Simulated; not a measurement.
# AlH4+ (triplet): from Hartree-Fock to the top rungs at distance Al1–H5 = 1.310 Å, cc-pVDZ

How much of the correlation energy of AlH4+ (triplet) does each wave-function method recover here?

Program: an electronic-structure code, Gaussian basis. Level of theory: cc-pVDZ, core rule «outside noble gas», up to 5 orbitals frozen. These are calculated values, not measurements.

The runs, in order: UHF; CCSD(T) on ROHF; CCSD(T) on UHF; BCCD(T) on ROHF; CISD; CCSDT(Q) on ROHF; CCSDT(Q) on UHF; CASSCF and MRCISD+Q, 4 electrons in 4 orbitals; CASSCF and NEVPT2, 4 electrons in 4 orbitals; CASSCF and MRCISD+Q, 6 electrons in 8 orbitals; CASSCF and NEVPT2, 6 electrons in 8 orbitals; Full CI.

21 further runs of the same task are left out: 12 for a known fault of the program, 8 that didn't finish, 1 set aside as unsound or not needed.

### 1 The geometry

The geometry derives from a PBE0/def2-TZVP stationary point (not a proven minimum). One bond is set to the value named and the two fragments are kept rigid.

5 atoms, charge 1, spin multiplicity 3.

Atoms are counted from 1 here; the program's logs count them from 0.

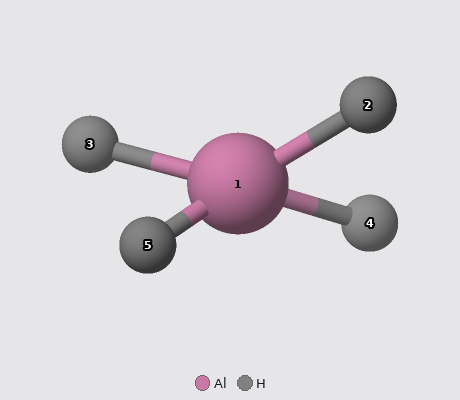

The geometry (aluminium pink, hydrogen grey); atoms are numbered from 1 in the order of the file.

In the tables R marks a restricted open-shell determinant and U an unrestricted one; 'valence' is the active space of 6 electrons in 8 orbitals; 'pair' is the active space of 4 electrons in 4 orbitals; energies count from the table's Hartree-Fock row.

### 2 UHF

Input file in.yaml:

```yaml
crystal:
  periodic: [false, false, false]
  atoms:
    - {symbol: Al, position_ang: [0.004376, -0.009712, -0.004296]}
    - {symbol: H, position_ang: [0.625556, 1.400717, 0.621620]}
    - {symbol: H, position_ang: [-0.620578, -1.417128, 0.624638]}
    - {symbol: H, position_ang: [-0.625519, 1.393809, -0.636995]}
    - {symbol: H, position_ang: [0.503413, -1.117410, -0.494264]}
basis:
  gaussian: {orbitals: cc-pVDZ}
total_charge: 1
magnetization: {spin_polarized: true, initial_magnetization: 2}
hamiltonian: {xc: hf}
output: {orbitals: {seedname: orbitals}}
```

Command:

```sh
> dft run in.yaml --threads 1 --pin off --events-out ev --progress --plain --max-ram 2393MiB
```

What it wrote:

```text
Functional definition: HF
  name "HF"
  cite "Fock, Z. Phys. 61, 126 (1930) doi:10.1007/BF01340294"
  parent pbe
  exchange = exact_x
  correlation = 0
354 factors; integrals over basis functions are off by at most 1.2e-3 eV
mean field evaluation 1: about -6631.5073 eV, gradient 7.6e0 eV
mean field evaluation 2: about -6631.5094 eV, gradient 7.6e0 eV
mean field evaluation 4: about -6632.2484 eV, gradient 7.4e-1 eV
mean field evaluation 8: about -6632.2659 eV, gradient 2.7e-3 eV
mean field -6632.26594956 eV, -243.7312781348 hartree, gradient 2.1e-5 eV, S^2 2.034638; 0 other end points of the search recorded, 0 dependent functions left out
reference -6632.26594956 eV, -243.7312781348 hartree; 9, 7 occupied and 29, 31 virtual orbitals, 354 factors
Total energy: -6632.26594956 eV, -243.7312781348 hartree
```

It took 0.18 s on 1 thread of Arm Neoverse V1, shared host.

From the report: ⟨S²⟩ of the determinant 2.035 (pure triplet: 2.00).

### 3 CCSD(T) on ROHF

Changes to in.yaml since step 2:

```diff
@@ -11,4 +11,3 @@
 total_charge: 1
-magnetization: {spin_polarized: true, initial_magnetization: 2}
-hamiltonian: {xc: hf}
-output: {orbitals: {seedname: orbitals}}
+magnetization: {spin_polarized: false, initial_magnetization: 2}
+correlation: {method: ccsd_t, electrons: outside_noble_gas}
```

Launched as before.

What it wrote (excerpt; [...] marks lines left out):

```text
Functional definition: HF
  name "HF"
  cite "Fock, Z. Phys. 61, 126 (1930) doi:10.1007/BF01340294"
  parent pbe
[...]
354 factors; integrals over basis functions are off by at most 1.2e-3 eV
[...]
mean field -6631.95716400 eV, -243.7199304749 hartree, gradient 5.6e-6 eV, S^2 2.000000; 0 other end points of the search recorded, 0 dependent functions left out
5 core orbitals not correlated: weight in the atoms' cores, before any rotation towards them, 1.000 or more for the frozen orbitals, at most 0.000 for the correlated occupied ones
reference -6631.95716400 eV, -243.7199304749 hartree; 4, 2 occupied and 29, 31 virtual orbitals, 354 factors
second order -1.90929982 eV of doubles, -0.17549594 eV of singles
cycle   1  -2.54164192 eV  change   -4.5e-1 eV  update   5.6e-2
[...]
cycle  11  -2.76238628 eV  change   -2.5e-6 eV  update   4.3e-6
perturbative correction -0.04453644 eV, -0.0016366840 hartree
Total energy: -6634.76408672 eV, -243.8230829822 hartree
```

Run time: 0.54 s. Hardware: 1 thread of Arm Neoverse V1, shared host.

From the report: correlation -2.8069 eV; T1 0.034; largest double amplitude 0.05.

### 4 CCSD(T) on UHF

Changes to in.yaml since step 3:

```diff
@@ -11,3 +11,3 @@
 total_charge: 1
-magnetization: {spin_polarized: false, initial_magnetization: 2}
+magnetization: {spin_polarized: true, initial_magnetization: 2}
 correlation: {method: ccsd_t, electrons: outside_noble_gas}
```

The command is unchanged.

What it wrote (excerpt; [...] marks lines left out):

```text
Functional definition: HF
  name "HF"
  cite "Fock, Z. Phys. 61, 126 (1930) doi:10.1007/BF01340294"
  parent pbe
[...]
354 factors; integrals over basis functions are off by at most 1.2e-3 eV
[...]
mean field -6632.26594956 eV, -243.7312781348 hartree, gradient 2.0e-6 eV, S^2 2.034638; 0 other end points of the search recorded, 0 dependent functions left out
5 core orbitals not correlated: weight in the atoms' cores, before any rotation towards them, 1.000 or more for the frozen orbitals, at most 0.000 for the correlated occupied ones
reference -6632.26594956 eV, -243.7312781348 hartree; 4, 2 occupied and 29, 31 virtual orbitals, 354 factors
second order -1.76516852 eV of doubles, -0.00000000 eV of singles
cycle   1  -2.20254954 eV  change   -4.4e-1 eV  update   5.7e-2
[...]
cycle  11  -2.45942426 eV  change   -2.7e-6 eV  update   4.1e-6
perturbative correction -0.03890977 eV, -0.0014299077 hartree
Total energy: -6634.76428359 eV, -243.8230902170 hartree
```

It took 0.48 s on 1 thread of Arm Neoverse V1, shared host.

From the report: ⟨S²⟩ of the determinant 2.035 (pure triplet: 2.00); correlation -2.4983 eV; T1 0.022; largest double amplitude 0.04.

### 5 BCCD(T) on ROHF

Changes to in.yaml since step 4:

```diff
@@ -11,3 +11,3 @@
 total_charge: 1
-magnetization: {spin_polarized: true, initial_magnetization: 2}
-correlation: {method: ccsd_t, electrons: outside_noble_gas}
+magnetization: {spin_polarized: false, initial_magnetization: 2}
+correlation: {method: bccd_t, electrons: outside_noble_gas}
```

Launched as before.

What it wrote (excerpt; [...] marks lines left out):

```text
Functional definition: HF
  name "HF"
  cite "Fock, Z. Phys. 61, 126 (1930) doi:10.1007/BF01340294"
  parent pbe
[...]
354 factors; integrals over basis functions are off by at most 1.2e-3 eV
[...]
mean field -6631.95716400 eV, -243.7199304749 hartree, gradient 5.6e-6 eV, S^2 2.000000; 0 other end points of the search recorded, 0 dependent functions left out
5 core orbitals not correlated: weight in the atoms' cores, before any rotation towards them, 1.000 or more for the frozen orbitals, at most 0.000 for the correlated occupied ones
reference -6631.95716400 eV, -243.7199304749 hartree; 4, 2 occupied and 29, 31 virtual orbitals, 354 factors
second order -1.90929982 eV of doubles, -0.17549594 eV of singles
cycle   1  -2.56009309 eV  change   -4.7e-1 eV  update   5.6e-2
[...]
cycle  11  -2.76455909 eV  change   -2.7e-6 eV  update   5.5e-6
perturbative correction -0.04248301 eV, -0.0015612217 hartree
Total energy: -6634.76420609 eV, -243.8230873693 hartree
```

Wall time 0.72 s (1 thread of Arm Neoverse V1, shared host).

From the report: correlation -2.8070 eV; largest double amplitude 0.05.

### 6 CISD

Changes to in.yaml since step 5:

```diff
@@ -12,2 +12,2 @@
 magnetization: {spin_polarized: false, initial_magnetization: 2}
-correlation: {method: bccd_t, electrons: outside_noble_gas}
+correlation: {active_space: {ras: {orbitals: [2, 2, 29], electrons: 6, max_holes: 2, max_particles: 2}, fixed_orbitals: true}}
```

Launched as before.

What it wrote:

```text
Functional definition: HF
  name "HF"
  cite "Fock, Z. Phys. 61, 126 (1930) doi:10.1007/BF01340294"
  parent pbe
  exchange = exact_x
  correlation = 0
354 factors; integrals over basis functions are off by at most 1.2e-3 eV
mean field evaluation 1: about -6631.3969 eV, gradient 7.9e0 eV
mean field evaluation 2: about -6631.3989 eV, gradient 7.9e0 eV
mean field evaluation 4: about -6631.9376 eV, gradient 7.0e-1 eV
mean field evaluation 8: about -6631.9572 eV, gradient 4.9e-3 eV
mean field -6631.95716400 eV, -243.7199304749 hartree, gradient 5.6e-6 eV, S^2 2.000000; 0 other end points of the search recorded, 0 dependent functions left out
reference -6631.95716400 eV, -243.7199304749 hartree; 9, 7 occupied and 29, 31 virtual orbitals, 354 factors
state -6634.64965872 eV, -243.8188778309 hartree
Total energy: -6634.64965872 eV, -243.8188778309 hartree
```

It took 0.6 s on 1 thread of Arm Neoverse V1, shared host.

From the report: 17,032 determinants.

### 7 CCSDT(Q) on ROHF

Changes to in.yaml since step 6:

```diff
@@ -12,2 +12,2 @@
 magnetization: {spin_polarized: false, initial_magnetization: 2}
-correlation: {active_space: {ras: {orbitals: [2, 2, 29], electrons: 6, max_holes: 2, max_particles: 2}, fixed_orbitals: true}}
+correlation: {method: ccsdt_q, electrons: outside_noble_gas}
```

Same command.

What it wrote (excerpt; [...] marks lines left out):

```text
Functional definition: HF
  name "HF"
  cite "Fock, Z. Phys. 61, 126 (1930) doi:10.1007/BF01340294"
  parent pbe
[...]
721 factors; integrals over basis functions are off by at most 2.4e-7 eV
[...]
mean field -6631.95723510 eV, -243.7199330880 hartree, gradient 6.1e-6 eV, S^2 2.000000; 0 other end points of the search recorded, 0 dependent functions left out
5 core orbitals not correlated: weight in the atoms' cores, before any rotation towards them, 1.000 or more for the frozen orbitals, at most 0.000 for the correlated occupied ones
reference -6631.95723510 eV, -243.7199330880 hartree; 4, 2 occupied and 29, 31 virtual orbitals, 721 factors
second order -1.90932525 eV of doubles, -0.17549646 eV of singles
cycle   1  -2.54164479 eV  change   -4.5e-1 eV  update   5.8e-2
[...]
cycle  16  -2.82406166 eV  change   -2.4e-7 eV  update   1.5e-7
perturbative correction -0.00064732 eV, -0.0000237886 hartree
Total energy: -6634.78194408 eV, -243.8237392282 hartree
```

It took 6.5 s on 1 thread of Arm Neoverse V1, shared host.

From the report: correlation -2.8247 eV; T1 0.034; largest double amplitude 0.05.

### 8 CCSDT(Q) on UHF

Changes to in.yaml since step 7:

```diff
@@ -11,3 +11,3 @@
 total_charge: 1
-magnetization: {spin_polarized: false, initial_magnetization: 2}
+magnetization: {spin_polarized: true, initial_magnetization: 2}
 correlation: {method: ccsdt_q, electrons: outside_noble_gas}
```

Launched as before.

What it wrote (excerpt; [...] marks lines left out):

```text
Functional definition: HF
  name "HF"
  cite "Fock, Z. Phys. 61, 126 (1930) doi:10.1007/BF01340294"
  parent pbe
[...]
721 factors; integrals over basis functions are off by at most 2.4e-7 eV
[...]
mean field -6632.26602154 eV, -243.7312807804 hartree, gradient 2.1e-6 eV, S^2 2.034638; 0 other end points of the search recorded, 0 dependent functions left out
5 core orbitals not correlated: weight in the atoms' cores, before any rotation towards them, 1.000 or more for the frozen orbitals, at most 0.000 for the correlated occupied ones
reference -6632.26602154 eV, -243.7312807804 hartree; 4, 2 occupied and 29, 31 virtual orbitals, 721 factors
second order -1.76519241 eV of doubles, -0.00000000 eV of singles
cycle   1  -2.20255118 eV  change   -4.4e-1 eV  update   5.9e-2
[...]
cycle  16  -2.51546001 eV  change   -2.8e-7 eV  update   1.5e-7
perturbative correction -0.00067644 eV, -0.0000248585 hartree
Total energy: -6634.78215799 eV, -243.8237470892 hartree
```

Run time: 5.5 s. Hardware: 1 thread of Arm Neoverse V1, shared host.

From the report: ⟨S²⟩ of the determinant 2.035 (pure triplet: 2.00); correlation -2.5161 eV; T1 0.022; largest double amplitude 0.05.

### 9 CASSCF and MRCISD+Q, 4 electrons in 4 orbitals

Changes to in.yaml since step 8:

```diff
@@ -11,3 +11,3 @@
 total_charge: 1
-magnetization: {spin_polarized: true, initial_magnetization: 2}
-correlation: {method: ccsdt_q, electrons: outside_noble_gas}
+magnetization: {spin_polarized: false, initial_magnetization: 2}
+correlation: {method: fic_mrcisd_q, electrons: outside_noble_gas, active_space: {window: {electrons: 4, orbitals: 4}}}
```

The command is unchanged.

What it wrote (excerpt; [...] marks lines left out):

```text
Functional definition: HF
  name "HF"
  cite "Fock, Z. Phys. 61, 126 (1930) doi:10.1007/BF01340294"
  parent pbe
[...]
354 factors; integrals over basis functions are off by at most 1.2e-3 eV
[...]
mean field -6631.95716400 eV, -243.7199304749 hartree, gradient 5.6e-6 eV, S^2 2.000000; 0 other end points of the search recorded, 0 dependent functions left out
reference -6631.95716400 eV, -243.7199304749 hartree; 9, 7 occupied and 29, 31 virtual orbitals, 354 factors
state -6632.47385693 eV, -243.7389185901 hartree
contracted CI cycle   1: correlation 0.00000000 eV, 0.0000000000 hartree, residual 1.08e1 eV
contracted CI cycle   2: correlation -2.07305465 eV, -0.0761833532 hartree, residual 2.11e0 eV
contracted CI cycle   3: correlation -2.17426033 eV, -0.0799025932 hartree, residual 7.17e-1 eV
contracted CI cycle   4: correlation -2.18716266 eV, -0.0803767453 hartree, residual 2.60e-1 eV
contracted CI cycle   5: correlation -2.18888308 eV, -0.0804399694 hartree, residual 9.78e-2 eV
contracted CI cycle   6: correlation -2.18912822 eV, -0.0804489783 hartree, residual 4.15e-2 eV
contracted CI cycle   7: correlation -2.18916724 eV, -0.0804504122 hartree, residual 1.63e-2 eV
contracted CI cycle   8: correlation -2.18917345 eV, -0.0804506404 hartree, residual 5.84e-3 eV
contracted CI cycle   9: correlation -2.18917417 eV, -0.0804506670 hartree, residual 2.09e-3 eV
contracted CI cycle  10: correlation -2.18917425 eV, -0.0804506699 hartree, residual 7.14e-4 eV
state -6632.47385693 eV, -243.7389185901 hartree; corrected -6634.79532542 eV, -243.8242309835 hartree
Total energy: -6634.79532542 eV, -243.8242309835 hartree
```

Run time: 0.66 s. Hardware: 1 thread of Arm Neoverse V1, shared host.

From the report: 18 determinants; active occupations 1.98, 1.00, 1.00, 0.02.

[end of part 1 of 2]
